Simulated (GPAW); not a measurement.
## Quasiparticle gap of CuCl (Nantokite) in GPAW

How does a plane-wave GW calculation on CuCl (Nantokite) run from the first input to the gap?

Program: GPAW 26.7.0. Level of theory: PBE and many-body steps on it, plane waves. Results are calculated unless marked as measured.

The database entry behind the starting cell differs from later determinations by our own check (0.1 to 0.3 % short, probably kX units), so it need not match the best structure at ambient conditions.

**1. Starting point**

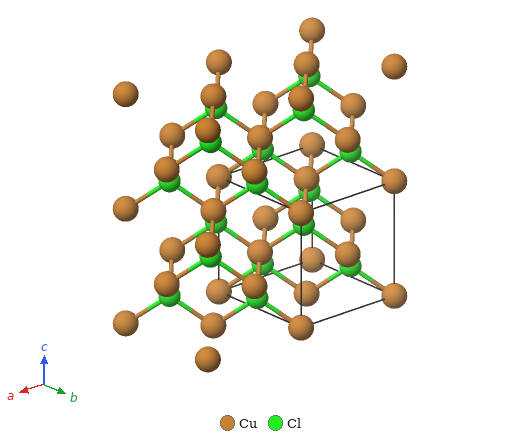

Start, viewed from a free direction; copper orange, chlorine green. 2×1×2 cells are drawn. This picture shows the conventional cell, with its axes. Bonds to atoms that aren't drawn are left out. Some periodic images of atoms are drawn too.

The cell and positions come from the Crystallography Open Database and are kept as given unless a step says otherwise.

**2. Ground state**

This step: GPAW 26.7.0; DFT, PBE, plane waves, PAW.

The ground-state density comes first.

Input file run.py:

```python
import json
import numpy as np
from gpaw.mpi import world
from ase import Atoms
from gpaw import GPAW, PW, FermiDirac

atoms = Atoms(['Cu', 'Cl'],
    cell=[[0.0000000000, 2.7028500000, 2.7028500000],
      [2.7028500000, 0.0000000000, 2.7028500000],
      [2.7028500000, 2.7028500000, 0.0000000000]],
    scaled_positions=[[0.0000000000, 0.0000000000, 0.0000000000],
      [0.2500000000, 0.2500000000, 0.2500000000]],
    pbc=(True, True, True))
calc = GPAW(mode=PW(600),
    xc='PBE',
    kpts={'size': (8, 8, 8), 'gamma': True},
    occupations=FermiDirac(0.001),
    nbands=-7,
    convergence={'density': 1e-6, 'bands': -3},
    maxiter=100,
    txt='gs.txt')
atoms.calc = calc
res = {'energy': atoms.get_potential_energy()}
kpts = calc.get_ibz_k_points()
res['kpts'] = kpts
res['eigenvalues'] = [calc.get_eigenvalues(kpt=k) for k in range(len(kpts))]
res['n_electrons'] = calc.get_number_of_electrons()
calc.write('gs.gpw')

if world.rank == 0:
    with open('result.json', 'w') as f:
        json.dump(res, f, default=lambda x: x.tolist())
```

On the command line:

```console
$ mpirun -n 8 gpaw python run.py
```

What it wrote:

```text
__  _  _
 | _ |_)|_||  |
 |__||  | ||/\| - 26.7.0

Input parameters:
  mode=PW(ecut=600.0),
  convergence={'density': 1e-06, 'bands': -3},
  kpts=MonkhorstPack(size=(8, 8, 8), gamma=True),
  maxiter=100,
  nbands=-7,
  occupations=Occupations(name='fermi-dirac', width=0.001, fixmagmom=False),
  xc=XC(name='PBE')
  [... matrices ...]
Diagonalizing LCAO Hamiltonian
Converting LCAO to pw mode

           Cl

       Cu

Atoms  # Å, Bohr magnetons
|   | symbol |        x |        y |        z |    initial magnetic moments |
| 0 |     Cu | 0.000000 | 0.000000 | 0.000000 | ( 0.0000,  0.0000,  0.0000) |
| 1 |     Cl | 1.351425 | 1.351425 | 1.351425 | ( 0.0000,  0.0000,  0.0000) |

Unit cell  # Å
| periodic |        x |        y |        z |  lengths |    angles |
|      yes | 0.000000 | 2.702850 | 2.702850 | 3.822407 | 60.000000 |
|      yes | 2.702850 | 0.000000 | 2.702850 | 3.822407 | 60.000000 |
|      yes | 2.702850 | 2.702850 | 0.000000 | 3.822407 | 60.000000 |

Number of symmetries: 24
Symmetry operations  # r_c * U_cc + t_c -> r_c
|    | kind |            matrix            |
|  0 |  E   |  1, 0, 0,  0, 1, 0,  0, 0, 1 |
|  1 |  σ   |  1, 0, 0,  0, 0, 1,  0, 1, 0 |
|  2 |  σ   |  1, 0,-1,  0, 1,-1,  0, 0,-1 |
|  3 |  C3  |  1, 0,-1,  0, 0,-1,  0, 1,-1 |
|  4 |  C3  |  1,-1, 0,  0,-1, 1,  0,-1, 0 |
|  5 |  σ   |  1,-1, 0,  0,-1, 0,  0,-1, 1 |
|  6 |  σ   |  0, 1, 0,  1, 0, 0,  0, 0, 1 |
|  7 |  C3  |  0, 1, 0,  0, 0, 1,  1, 0, 0 |
|  8 |  C2  |  0, 1,-1,  1, 0,-1,  0, 0,-1 |
|  9 |  S4  |  0, 1,-1,  0, 0,-1,  1, 0,-1 |
| 10 |  C3  |  0, 0, 1,  1, 0, 0,  0, 1, 0 |
| 11 |  σ   |  0, 0, 1,  0, 1, 0,  1, 0, 0 |
| 12 |  S4  |  0, 0,-1,  1, 0,-1,  0, 1,-1 |
| 13 |  C3  |  0, 0,-1,  0, 1,-1,  1, 0,-1 |
| 14 |  S4  |  0,-1, 1,  1,-1, 0,  0,-1, 0 |
| 15 |  C2  |  0,-1, 1,  0,-1, 0,  1,-1, 0 |
| 16 |  C3  |  0,-1, 0,  1,-1, 0,  0,-1, 1 |
| 17 |  S4  |  0,-1, 0,  0,-1, 1,  1,-1, 0 |
| 18 |  S4  | -1, 1, 0, -1, 0, 1, -1, 0, 0 |
| 19 |  C3  | -1, 1, 0, -1, 0, 0, -1, 0, 1 |
| 20 |  C3  | -1, 0, 1, -1, 1, 0, -1, 0, 0 |
| 21 |  S4  | -1, 0, 1, -1, 0, 0, -1, 1, 0 |
| 22 |  σ   | -1, 0, 0, -1, 1, 0, -1, 0, 1 |
| 23 |  C2  | -1, 0, 0, -1, 0, 1, -1, 1, 0 |

BZ-sampling:
  Number of BZ points: 512
  Number of IBZ points: 29

  Monkhorst-Pack size: [8, 8, 8]
  Monkhorst-Pack shift: [0.0625, 0.0625, 0.0625]

K-points  # in reciprocal-cell coordinates
|     |                                coordinates |     weight |
|   0 | (  0.00000000,   0.00000000,   0.00000000) | 0.00195312 |
|   1 | (  0.12500000,   0.12500000,   0.00000000) | 0.01171875 |
|   2 | (  0.12500000,   0.12500000,   0.12500000) | 0.01562500 |
|   3 | (  0.25000000,   0.12500000,   0.12500000) | 0.02343750 |
|   4 | (  0.25000000,   0.25000000,   0.00000000) | 0.01171875 |
|   5 | (  0.25000000,   0.25000000,   0.12500000) | 0.04687500 |
|   6 | (  0.25000000,   0.25000000,   0.25000000) | 0.01562500 |
|   7 | (  0.37500000,   0.25000000,  -0.37500000) | 0.04687500 |
|   8 | (  0.37500000,   0.25000000,   0.12500000) | 0.04687500 |
|   9 | (  0.37500000,   0.25000000,   0.25000000) | 0.04687500 |
| ... |                                            |            |
|  28 | (  0.50000000,   0.50000000,   0.50000000) | 0.00781250 |

Plane wave coefficients: 1363
Cutoff: 600.0 eV

Spin-components: 1 (collinear spins)
Bands:           16
Projectors:      11
Spin-degeneracy: 2
Datatype:        complex128

  Storage: CPU
  Wave functions: 10_118_912 bytes (1_264_864 per core)
  Projectors: 13_913_504 bytes (1_739_188 per core)
  [... matrices ...]
Parallelization:
  kpt:    8
  domain: 1
  band:   1

Density:
  Valence electrons: 18.0
  Components: 1
  Grid points: [24 24 24]
  Charge: 0.0  # |e|

Potential:
  Grid points: [24 24 24]

species:
  Cu:
    name:    Copper
    Z:       29.0
    valence: 11
    core:    18
    charge:  0.0  # [|e|]
    compensation charges:
      type: gauss
      rc: 0.33  # [Å]
      lmax: 2
    cutoffs:
      filter: 2.06  # [Å]
      core: 2.43  # [Å]
    projectors
    | kind |    occ | energy [eV] | rcut [Å] |
    |   4s |  1.000 |      -4.609 |    1.164 |
    |   4p |  0.000 |      -0.698 |    1.164 |
    |   3d | 10.000 |      -5.039 |    1.058 |
    |    s |        |      22.603 |    1.164 |
    |    p |        |      26.513 |    1.164 |
    |    d |        |      22.172 |    1.058 |

    Using partial waves for Cu as LCAO basis

  Cl:
    name:    Chlorine
    Z:       17.0
    valence: 7
    core:    10
    charge:  0.0  # [|e|]
    compensation charges:
      type: gauss
      rc: 0.25  # [Å]
      lmax: 2
    cutoffs:
      filter: 1.40  # [Å]
      core: 1.49  # [Å]
    projectors
    | kind |    occ | energy [eV] | rcut [Å] |
    |   3s |  2.000 |     -20.689 |    0.794 |
    |   3p |  5.000 |      -8.594 |    0.794 |
    |    s |        |       6.523 |    0.794 |
    |    p |        |      18.617 |    0.794 |
    |    d |        |       0.000 |    0.794 |

    Using partial waves for Cl as LCAO basis

Reference energy: -57576.401237  # eV

eigensolver:
  PPCG
  Converge bands: -3
  niter=2

density mixing:
  MSR1-Mixer
  Pratt-step length: 0.05
  Maximum mixing coefficient: 0.75
  Old densities: 10
  SVD Regularization: 0.005
  Good broyden scale: 1.0
  Trust region scale: 1.0
  Backstep threshold: 4.0
  History deletion threshold: 6.0
  Fourier metric: weight=20.0, sigma=0.015

occupation numbers:
  Fermi-Dirac:
    width: 0.0010  # eV

poisson solver:
  ecut: 4800.0  # eV

xc functional:
  name: PBE with 2 nearest neighbor stencil

Initialization done in: 1.463 s

convergence criteria:
- Maximum integral of absolute [dens]ity change: 1e-06 electrons / valence electron
- Maximum [total energy] change in last 3 cyles: 0.0005 eV / valence electron
- Maximum integral of absolute [eigenst]ate change: 4e-08 eV^2 / valence electron
maximum number of iterations: 100

SCF iterations
|iter     |     time |      energy | eigst |  dens |
|iter:   1|  |   -6.410521 | +1.26 |       |
|iter:   2|  |   -6.374178 | -0.33 | -1.41 |
|iter:   3|  |   -6.253348 | -1.55 | -1.47 |
|iter:   4|  |   -6.249299 | -3.05 | -1.78 |
|iter:   5|  |   -6.248193c| -3.07 | -1.99 |
|iter:   6|  |   -6.248259c| -4.05 | -2.51 |
|iter:   7|  |   -6.248270c| -5.44 | -3.38 |
|iter:   8|  |   -6.248274c| -6.04 | -3.72 |
|iter:   9|  |   -6.248274c| -7.20 | -4.95 |
|iter:  10|  |   -6.248274c| -7.59c| -5.30 |
|iter:  11|  |   -6.248274c| -8.52c| -6.27c|

Converged in 11 steps
SCF loop duration: 1.329 s (0.121 s/step)
Energy contributions relative to reference atoms: (reference = -57576.401237)
  [... matrices ...]
Energy contributions:
  Kinetic:           4.912959
  Coulomb:          -5.157686
  Zero:              0.030117
  External:          0.000000
  Xc:               -6.033664
  Entropy:          -0.000000
  Spinorbit:         0.000000
  ----------------------------
  Free energy:      -6.248274
  Extrapolated:     -6.248274

dipole moment: (-14.398238, -14.398238, -14.398238)  # |e|*Ang

Fermi level: 4.782
Eigenvalues  # (at kpt = [0.000, 0.000, 0.000])
| band index |      eig [eV] | occ [0-2] |
|          0 |       -12.704 |     2.000 |
|          1 |        -0.592 |     2.000 |
|          2 |        -0.592 |     2.000 |
|          3 |        -0.592 |     2.000 |
|          4 |         2.856 |     2.000 |
|          5 |         2.856 |     2.000 |
|          6 |         4.357 |     2.000 |
|          7 |         4.357 |     2.000 |
|          8 |         4.357 |     2.000 |
|          9 |         4.899 |     0.000 |
|         10 |        11.005 |     0.000 |
|         11 |        11.005 |     0.000 |
|         12 |        11.005 |     0.000 |
|         13 |        15.799 |     0.000 |
|         14 |        15.799 |     0.000 |
|         15 |        17.110 |     0.000 |

Gap: 0.543 eV
Transition (v -> c):
  (s=0, k=0, n=8, [0.00, 0.00, 0.00]) -> (s=0, k=0, n=9, [0.00, 0.00, 0.00])
No difference between direct/indirect transitions
# Writing to gs.gpw (mode='')
  [... matrices ...]
```

It took 4.3 s on 8 MPI ranks of Intel Xeon 6975P-C (Granite Rapids), shared host; peak memory 1.3 GiB.

This step gave:

| Quantity | Value |
| --- | --- |
| total energy | -6.248 eV |
| gap | 0.5426 eV |
| k of the valence top | 0, 0, 0 |
| k of the conduction bottom | 0, 0, 0 |
| least direct gap | 0.5426 eV |

The gap is direct, at Γ.

**3. Bands along the symmetry lines**

Levels along a band path, at the cheap level, show where the edges lie and whether the meshes to come will hold them.

Input file run.py:

```python
import json
import numpy as np
from gpaw.mpi import world
from gpaw import GPAW

path = [[0.000000, 0.000000, 0.000000],
    [-0.062500, -0.062500, 0.000000],
    [-0.125000, -0.125000, 0.000000],
    [-0.187500, -0.187500, 0.000000],
    [-0.250000, -0.250000, 0.000000],
    [-0.312500, -0.312500, 0.000000],
    [-0.375000, -0.375000, 0.000000],
    [-0.437500, -0.437500, 0.000000],
    [-0.500000, -0.500000, 0.000000],
    [-0.484375, -0.484375, 0.031250],
    [-0.468750, -0.468750, 0.062500],
    [-0.453125, -0.453125, 0.093750],
    [-0.437500, -0.437500, 0.125000],
    [-0.421875, -0.421875, 0.156250],
    [-0.406250, -0.406250, 0.187500],
    [-0.390625, -0.390625, 0.218750],
    [-0.375000, -0.375000, 0.250000],
    [-0.375000, 0.000000, 0.375000],
    [-0.328125, 0.000000, 0.328125],
    [-0.281250, 0.000000, 0.281250],
    [-0.234375, 0.000000, 0.234375],
    [-0.187500, 0.000000, 0.187500],
    [-0.140625, 0.000000, 0.140625],
    [-0.093750, 0.000000, 0.093750],
    [-0.046875, 0.000000, 0.046875],
    [0.000000, 0.000000, 0.000000],
    [0.000000, 0.000000, 0.062500],
    [0.000000, 0.000000, 0.125000],
    [0.000000, 0.000000, 0.187500],
    [0.000000, 0.000000, 0.250000],
    [0.000000, 0.000000, 0.312500],
    [0.000000, 0.000000, 0.375000],
    [0.000000, 0.000000, 0.437500],
    [-0.000000, -0.000000, 0.500000],
    [-0.062500, -0.031250, 0.468750],
    [-0.125000, -0.062500, 0.437500],
    [-0.187500, -0.093750, 0.406250],
    [-0.250000, -0.125000, 0.375000],
    [-0.312500, -0.156250, 0.343750],
    [-0.375000, -0.187500, 0.312500],
    [-0.437500, -0.218750, 0.281250],
    [-0.500000, -0.250000, 0.250000],
    [-0.500000, -0.281250, 0.218750],
    [-0.500000, -0.312500, 0.187500],
    [-0.500000, -0.343750, 0.156250],
    [-0.500000, -0.375000, 0.125000],
    [-0.500000, -0.406250, 0.093750],
    [-0.500000, -0.437500, 0.062500],
    [-0.500000, -0.468750, 0.031250],
    [-0.500000, -0.500000, 0.000000]]
calc = GPAW('gs.gpw').fixed_density(kpts=path,
    symmetry='off',
    nbands=19,
    convergence={'bands': 15},
    txt='bands.txt')
res = {}
kpts = calc.get_ibz_k_points()
res['kpts'] = kpts
res['eigenvalues'] = [calc.get_eigenvalues(kpt=k) for k in range(len(kpts))]
res['n_electrons'] = calc.get_number_of_electrons()

if world.rank == 0:
    with open('result.json', 'w') as f:
        json.dump(res, f, default=lambda x: x.tolist())
```

On the command line:

```console
$ mpirun -n 8 gpaw python run.py
```

What it wrote:

```text
Diagonalizing LCAO Hamiltonian
Converting LCAO to pw mode
convergence criteria:
- Maximum integral of absolute [eigenst]ate change: 4e-08 eV^2 / valence electron
maximum number of iterations: 100

SCF iterations
|iter     |     time |      energy | eigst |  dens |
|iter:   1|  |             | +1.79 |       |
|iter:   2|  |             | +0.03 |       |
|iter:   3|  |             | -0.56 |       |
[...]
|iter:   7|  |             | -5.48 |       |
|iter:   8|  |             | -6.89 |       |
|iter:   9|  |             | -7.73c|       |
SCF steps: 9
  __  _  _
 | _ |_)|_||  |
 |__||  | ||/\| - 26.7.0

Input parameters:
  mode=PW(ecut=600.0),
  convergence={'bands': 15},
  gpts=array([24, 24, 24]),
  kpts=KPoints(kpts=array([[ 0.      ,  0.      ,  0.      ],
         [-0.0625  , -0.0625  ,  0.      ],
         [-0.125   , -0.125   ,  0.      ],
         [-0.1875  , -0.1875  ,  0.      ],
[...]
[-0.484375, -0.484375,  0.03125 ],
[...]
[-0.453125, -0.453125,  0.09375 ],
[...]
[-0.421875, -0.421875,  0.15625 ],
[...]
[-0.390625, -0.390625,  0.21875 ],
[...]
[-0.328125,  0.      ,  0.328125],
[...]
[-0.234375,  0.      ,  0.234375],
[...]
[-0.140625,  0.      ,  0.140625],
[...]
[-0.046875,  0.      ,  0.046875],
         [ 0.      ,  0.      ,  0.      ],
         [ 0.      ,  0.      ,  0.0625  ],
         [ 0.      ,  0.      ,  0.125   ],
[...]
[ 0.      ,  0.      ,  0.375   ],
         [ 0.      ,  0.      ,  0.4375  ],
[...]
[-0.5     , -0.4375  ,  0.0625  ],
         [-0.5     , -0.46875 ,  0.03125 ],
         [-0.5     , -0.5     ,  0.      ]])),
  maxiter=100,
  nbands=19,
  occupations=Occupations(name='fermi-dirac', width=0.001, fixmagmom=False),
  parallel={},
  symmetry=Symmetry(point_group=False, time_reversal=False),
  xc=XC(name='PBE')
  [... matrices ...]
timing:  # [seconds]
  Total: 0.035  # ━━━━━━━━━━━━━━━━━━━━━━━━━━━━━━━━━━━━━━━━━━━━━━━━━━━━━━━━━━━
```

It took 4.6 s on 8 MPI ranks; peak memory 1.4 GiB.

This step gave:

```yaml
gap: 0.5426 eV
k_of_the_valence_top: 0, 0, 0
k_of_the_conduction_bottom: 0, 0, 0
least_direct_gap: 0.5426 eV
```

The gap is 0.543 eV, as in the run before at this level.

The electronic bands at the labelled points (eV, zero at the top of the highest filled band):

```csv
point,band 6,band 7,band 8,band 9,band 10,band 11,band 12,band 13
Γ,-1.50,0.00,0.00,0.00,0.54,6.65,6.65,6.65
X,-1.39,-1.31,-1.11,-1.11,3.43,4.45,8.77,10.97
U,-1.43,-1.35,-1.03,-0.88,4.20,5.11,8.05,9.15
jump to K,-1.43,-1.35,-1.03,-0.88,4.20,5.11,8.05,9.15
Γ,-1.50,0.00,0.00,0.00,0.54,6.65,6.65,6.65
L,-1.43,-1.37,-0.57,-0.57,2.89,6.81,7.09,7.09
W,-1.59,-1.33,-1.12,-0.79,5.05,5.21,7.40,7.78
X,-1.39,-1.31,-1.11,-1.11,3.43,4.45,8.77,10.97
```

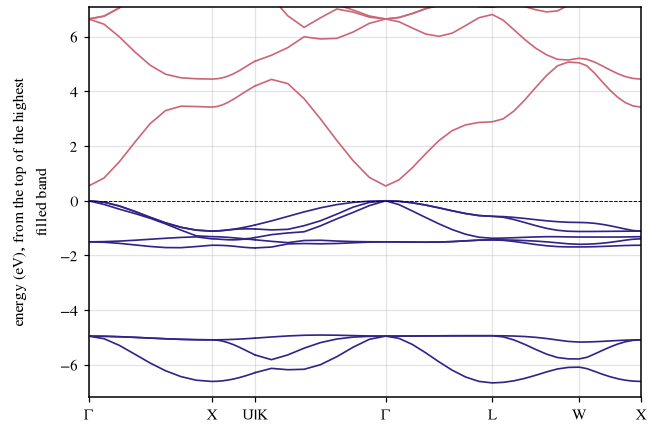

Electronic bands along the path; lines of filled and empty bands in two colours.

**4. Empty states on the mesh, 6×6×6 mesh, 597 bands**

The sums over transitions need many empty states on a uniform mesh; this step solves for them.

Input file run.py:

```python
import json
import numpy as np
from gpaw.mpi import world
from gpaw import GPAW

calc = GPAW('gs.gpw').fixed_density(kpts={'size': (6, 6, 6), 'gamma': True},
    parallel={'domain': 1, 'band': 1},
    txt='nscf.txt')
calc.diagonalize_full_hamiltonian(nbands=597)
calc.write('full.gpw', mode='all')
res = {}
kpts = calc.get_ibz_k_points()
res['kpts'] = kpts
res['eigenvalues'] = [calc.get_eigenvalues(kpt=k) for k in range(len(kpts))]
res['n_electrons'] = calc.get_number_of_electrons()

if world.rank == 0:
    with open('result.json', 'w') as f:
        json.dump(res, f, default=lambda x: x.tolist())
```

On the command line:

```console
$ mpirun -n 8 gpaw python run.py
```

What it wrote:

```text
Diagonalizing LCAO Hamiltonian
Converting LCAO to pw mode
convergence criteria:
- Maximum integral of absolute [eigenst]ate change: 4e-08 eV^2 / valence electron
maximum number of iterations: 100

SCF iterations
|iter     |     time |      energy | eigst |  dens |
|iter:   1|  |             | +1.18 |       |
|iter:   2|  |             | -0.15 |       |
|iter:   3|  |             | -1.24 |       |
[...]
|iter:   8|  |             | -5.87 |       |
|iter:   9|  |             | -6.86 |       |
|iter:  10|  |             | -7.63c|       |
SCF steps: 10
  __  _  _
 | _ |_)|_||  |
 |__||  | ||/\| - 26.7.0

Input parameters:
  mode=PW(ecut=600.0),
  convergence={'density': 1e-06, 'bands': -3},
  gpts=array([24, 24, 24]),
  kpts=MonkhorstPack(size=(6, 6, 6), gamma=True),
  maxiter=100,
  nbands=16,
  occupations=Occupations(name='fermi-dirac', width=0.001, fixmagmom=False),
  parallel={'domain': 1, 'band': 1},
  xc=XC(name='PBE')
Matrix size: 1363x1363
# Writing to full.gpw (mode='all')
  [... matrices ...]

timing:  # [seconds]
  Total: 4.171  # ━━━━━━━━━━━━━━━━━━━━━━━━━━━━━━━━━━━━━━━━━━━━━━━━━━━━━━━━━━━
```

Elapsed: 8.2 s, on 8 MPI ranks; peak memory 2.6 GiB.

This step gave:

```yaml
gap: 0.5426 eV
k_of_the_valence_top: 0, 0, 0
k_of_the_conduction_bottom: 0, 0, 0
least_direct_gap: 0.5426 eV
k_points_computed: 16
lowest_point_of_the_top_converged_band_above_the_valence_top: 338.9758 eV
```

On this mesh the gap is 0.543 eV.

(Part 1 of 2 ends here.)

[Paths, hosts, dates, memory and timing lines, banners, echoed tables and standing remarks are left out of the program output.]

[Logs are printed without paths, hosts, clocks, repeated set-up lines and the standing remarks that a program may print on its own settings, such as how far it seeks lower states.]

[Runs of the session that timed out or met a known fault of the program may be left out.]

[Hosts, paths, dates, database ids (printed as entryN), source tags and the programs' standing remarks are cut or masked in the printed files.]
